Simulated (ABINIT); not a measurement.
## Optical-spectrum calculation of MoPd (part 1 of 2)

- system: MoPd (P-6m2, 2 atoms in the cell)
- method: Kohn-Sham DFT of a periodic cell, LDA, PseudoDojo NC SR LDA v0.4.1 standard, no spin polarisation (ABINIT 10.8.3)

The structure derives from a Materials Project entry.

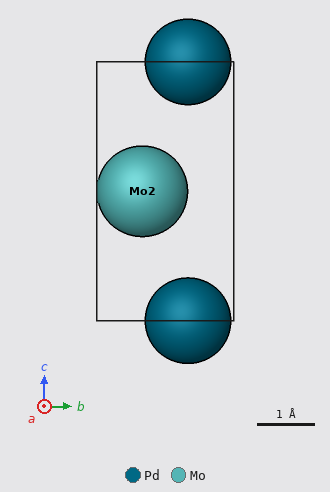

Figure 1. The input geometry (spheres-only view of the cell of the calculation, along the a axis; atoms are numbered from 1 in the order of the input). An atom can appear more than once, as a periodic image.

Summary

- outcome: converged
- space group (tolerance 0.01 Å): P-6m2 (187)
- electrons treated: 32
- free energy: −5587.2516 eV
- Fermi energy: 14.664 eV
- pressure: −17.11 GPa
- largest force (length of the vector): under 0.001 eV/Å
- hardware: 4 threads of Intel Xeon (Sapphire Rapids), 176 GiB of memory available, shared host
- wall time: 4.9 min (CPU time 19 min)
- peak memory: 5 GiB

Notes

Further notes kept with the run: Slow version without MPI-IO support. Processors send data to master. Points of doubt noted for this run: cutoff too low for stress; no intraband term. The cell is under a tension of 17.1 GPa at this level, so it is not at its equilibrium volume.

Input
```
# Datasets
ndtset 3

# Pseudopotentials
pp_dirpath "./"
pseudos "Pd.upf, Mo.upf"

# Structure
acell 3*1.0 Angstrom
rprim
     2.7938960766     0.0000000000     0.0000000000
    -1.3969480383     2.4195849779     0.0000000000
     0.0000000000     0.0000000000     4.5663710000
ntypat 2
znucl 46 42
natom 2
typat 1 2
xred
            1/3            2/3            0.0
            2/3            1/3            1/2

# Plane-wave basis
ecut 35.0

# k points
ngkpt 18 18 10
nshiftk 1
shiftk 0.0 0.0 0.5
istwfk *1

# Exchange and correlation
ixc 7

# Bands and occupations
occopt 7
tsmear 0.1 eV

# SCF cycle
nstep 80

# Output
iomode 3
prteig 0
prtebands 0

# Dataset 1: ground state
nband1 20
tolvrs1 1.0e-12
prtden1 1
prtwf1 0
kptopt1 1

# Dataset 2: empty bands at fixed density
iscf2 -3
getden2 1
nband2 28
nbdbuf2 4
tolwfr2 1.0e-12
nstep2 120
prtden2 0
kptopt2 1

# Dataset 3: wave functions and velocity matrix elements in the full zone
optdriver3 8
wfk_task3 "wfk_optics_fullbz"
getwfk3 2
nband3 24
kptopt3 1
prtevk3 1
inclvkb3 2
```

File optic.abi
```
&FILES
 ddkfile_1 = 'runo_DS3_1_EVK.nc',
 ddkfile_2 = 'runo_DS3_2_EVK.nc',
 ddkfile_3 = 'runo_DS3_3_EVK.nc',
 wfkfile = 'runo_DS3_WFK.nc'
/
&PARAMETERS
 broadening = 0.005512,
 domega = 0.002,
 maxomega = 0.8,
 scissor = 0.000000,
 tolerance = 0.002
/
&COMPUTATIONS
 num_lin_comp = 2,
 lin_comp = 11,33,
 num_nonlin_comp = 0
/
```

Launch command:
```bash
mpirun --bind-to none -np 4 abinit run.abi > log 2>&1
optic optic.abi > optic.log 2>&1
```

Output
```
.Version 10.8.3 of ABINIT
 DATASET    1 : space group P-6 m 2 (#187); Bravais hP (primitive hexag.)
================================================================================
 Values of the parameters that define the memory need for DATASET  1.
     intxc =       0    ionmov =       0      iscf =       7    lmnmax =       6
     lnmax =       6     mgfft =      48  mpssoang =       3    mqgrid =    3001
     natom =       2  nloc_mem =       1    nspden =       1   nspinor =       1
    nsppol =       1      nsym =      12    n1xccc =    2501    ntypat =       2
    occopt =       7   xclevel =       1
       mpw =        2075          nfft =       43200          nkpt =         185
================================================================================
================================================================================

 DATASET    2 : space group P-6 m 2 (#187); Bravais hP (primitive hexag.)
================================================================================
 Values of the parameters that define the memory need for DATASET  2.
     intxc =       0    ionmov =       0      iscf =      -3    lmnmax =       6
     lnmax =       6     mgfft =      48  mpssoang =       3    mqgrid =    3001
     natom =       2  nloc_mem =       1    nspden =       1   nspinor =       1
    nsppol =       1      nsym =      12    n1xccc =    2501    ntypat =       2
    occopt =       7   xclevel =       1
       mpw =        2075          nfft =       43200          nkpt =         185
================================================================================
================================================================================

 DATASET    3 : space group P-6 m 2 (#187); Bravais hP (primitive hexag.)
================================================================================
 Values of the parameters that define the memory need for DATASET  3.
     intxc =       0    ionmov =       0      iscf =       7    lmnmax =       6
     lnmax =       6     mgfft =      48  mpssoang =       3    mqgrid =    3001
     natom =       2  nloc_mem =       1    nspden =       1   nspinor =       1
    nsppol =       1      nsym =      12    n1xccc =    2501    ntypat =       2
    occopt =       7   xclevel =       1
       mpw =        2075          nfft =       43200          nkpt =         185
================================================================================
================================================================================

--------------------------------------------------------------------------------
------------- Echo of variables that govern the present computation ------------
--------------------------------------------------------------------------------
 -outvars: echo values of preprocessed input variables --------
            acell      1.8897261259E+00  1.8897261259E+00  1.8897261259E+00 Bohr
              amu      1.06420000E+02  9.59400000E+01
             ecut      3.50000000E+01 Hartree
           getden1          0
           getden2          1
           getden3          0
           getwfk1          0
           getwfk2          0
           getwfk3          2
             iscf1          7
             iscf2         -3
             iscf3          7
              ixc           7
           jdtset        1    2    3
                       outvar_i_n : Printing only first  50 k-points.
         kptrlatt       18    0    0      0   18    0      0    0   10
          kptrlen      8.62919058E+01
            natom           2
            nband1         20
            nband2         28
            nband3         24
           nbdbuf1          0
           nbdbuf2          4
           nbdbuf3          0
           ndtset           3
            ngfft          30      30      48
             nkpt         185
            nstep1         80
            nstep2        120
            nstep3         80
             nsym          12
           ntypat           2
                       prtocc : prtvol=0, do not print more k-points.
                       prtocc : prtvol=0, do not print more k-points.
                       prtocc : prtvol=0, do not print more k-points.
           occopt           7
        optdriver1          0
        optdriver2          0
        optdriver3          8
           prtden1          1
           prtden2          0
           prtden3          1
        prtebands           0
           prteig           0
           prtevk1          0
           prtevk2          0
           prtevk3          1
            prtwf1          0
            prtwf2          1
            prtwf3          1
            rprim      2.7938960766E+00  0.0000000000E+00  0.0000000000E+00
                      -1.3969480383E+00  2.4195849779E+00  0.0000000000E+00
                       0.0000000000E+00  0.0000000000E+00  4.5663710000E+00
           shiftk      0.00000000E+00  0.00000000E+00  5.00000000E-01
          spgroup         187
           tolvrs1     1.00000000E-12
           tolvrs2     0.00000000E+00
           tolvrs3     0.00000000E+00
           tolwfr1     0.00000000E+00
           tolwfr2     1.00000000E-12
           tolwfr3     0.00000000E+00
           tsmear      3.67493222E-03 Hartree
            typat      1  2
         wfk_task1          0
         wfk_task2          0
         wfk_task3          7
                       outvars : Printing only first  50 k-points.
           xangst     -5.0121923976E-17  1.6130566519E+00  0.0000000000E+00
                       1.3969480383E+00  8.0652832597E-01  2.2831855000E+00
            xcart     -9.4716709218E-17  3.0482352977E+00  0.0000000000E+00
                       2.6398492045E+00  1.5241176489E+00  4.3145952896E+00
             xred      3.3333333333E-01  6.6666666667E-01  0.0000000000E+00
                       6.6666666667E-01  3.3333333333E-01  5.0000000000E-01
            znucl       46.00000   42.00000

================================================================================

 chkinp: Checking input parameters for consistency, jdtset=   1.

 chkinp: Checking input parameters for consistency, jdtset=   2.

 chkinp: Checking input parameters for consistency, jdtset=   3.

================================================================================
== DATASET  1 ==================================================================

--- !DatasetInfo
iteration_state: {dtset: 1, }
dimensions: {natom: 2, nkpt: 185, mband: 20, nsppol: 1, nspinor: 1, nspden: 1, mpw: 2075, }
cutoff_energies: {ecut:  35.0, pawecutdg:  -1.0, }
electrons: {nelect:   3.20000000E+01, charge:   0.00000000E+00, occopt:   7.00000000E+00, tsmear:   3.67493222E-03, }
meta: {optdriver: 0, ionmov: 0, optcell: 0, iscf: 7, paral_kgb: 0, }
...

 Exchange-correlation functional for the present dataset will be:
  LDA: Perdew-Wang 92 LSD fit to Ceperley-Alder data - ixc=7
  J.P.Perdew and Y.Wang, PRB 45, 13244 (1992)

 Real(R)+Recip(G) space primitive vectors, cartesian coordinates (Bohr,Bohr^-1):
 R(1)=  5.2796984  0.0000000  0.0000000  G(1)=  0.1894048  0.1093529  0.0000000
 R(2)= -2.6398492  4.5723529  0.0000000  G(2)=  0.0000000  0.2187058  0.0000000
 R(3)=  0.0000000  0.0000000  8.6291906  G(3)=  0.0000000  0.0000000  0.1158857
 Unit cell volume ucvol=  2.0831422E+02 bohr^3
 Angles (23,13,12)=  9.00000000E+01  9.00000000E+01  1.20000000E+02 degrees

 getcut: wavevector=  0.0000  0.0000  0.0000  ngfft=  30  30  48
         ecut(hartree)=     35.000   => boxcut(ratio)=   2.08868

--- Pseudopotential description ------------------------------------------------
- pspini: atom type   1  psp file is ./Pd.upf
  46.00000  18.00000  180309                  znucl, zion, pspdat
12 -1012 2 -1 1222                            pspcod,pspxc,lmax,lloc,mmax
     nproj     2     2     2

- pspini: atom type   2  psp file is ./Mo.upf
  42.00000  14.00000  180309                  znucl, zion, pspdat
12 -1012 2 -1 1602                            pspcod,pspxc,lmax,lloc,mmax
     nproj     2     2     2

   1.34878570E+03                                ecore*ucvol(ha*bohr**3)
--------------------------------------------------------------------------------

================================================================================

--- !BeginCycle
iteration_state: {dtset: 1, }
solver: {iscf: 7, nstep: 80, nline: 4, wfoptalg: 0, }
tolerances: {tolvrs: 1.00E-12, }
...

     iter   Etot(hartree)      deltaE(h)  residm     vres2
 ETOT  1  -203.58601695460    -2.036E+02 4.102E-01 1.182E+04
 ETOT  2  -201.29822512983     2.288E+00 1.084E-01 3.518E+04
 ETOT  3  -204.85041541279    -3.552E+00 1.088E-01 3.936E+03
 ETOT  4  -205.29472056921    -4.443E-01 1.266E-01 2.740E+02
 ETOT  5  -205.31433690939    -1.962E-02 2.481E-01 1.145E+02
 ETOT  6  -205.32636368266    -1.203E-02 3.535E-02 1.199E+01
 ETOT  7  -205.32763241947    -1.269E-03 2.043E-03 6.450E-01
 ETOT  8  -205.32770870111    -7.628E-05 1.227E-03 2.317E-04
 ETOT  9  -205.32770743025     1.271E-06 2.621E-04 1.098E-02
 ETOT 10  -205.32770875344    -1.323E-06 1.407E-04 6.793E-06
 ETOT 11  -205.32770875441    -9.682E-10 3.144E-04 1.826E-10
 ETOT 12  -205.32770875441    -3.411E-13 1.631E-04 4.259E-11
 ETOT 13  -205.32770875441    -1.364E-12 3.438E-04 3.177E-11
 ETOT 14  -205.32770875441     7.390E-13 1.682E-04 2.282E-14

 At SCF step   14       vres2   =  2.28E-14 < tolvrs=  1.00E-12 =>converged.

 Cartesian components of stress tensor (hartree/bohr^3)
  sigma(1 1)=  6.02554474E-04  sigma(3 2)=  0.00000000E+00
  sigma(2 2)=  6.02554473E-04  sigma(3 1)=  0.00000000E+00
  sigma(3 3)=  5.39155039E-04  sigma(2 1)=  0.00000000E+00
```
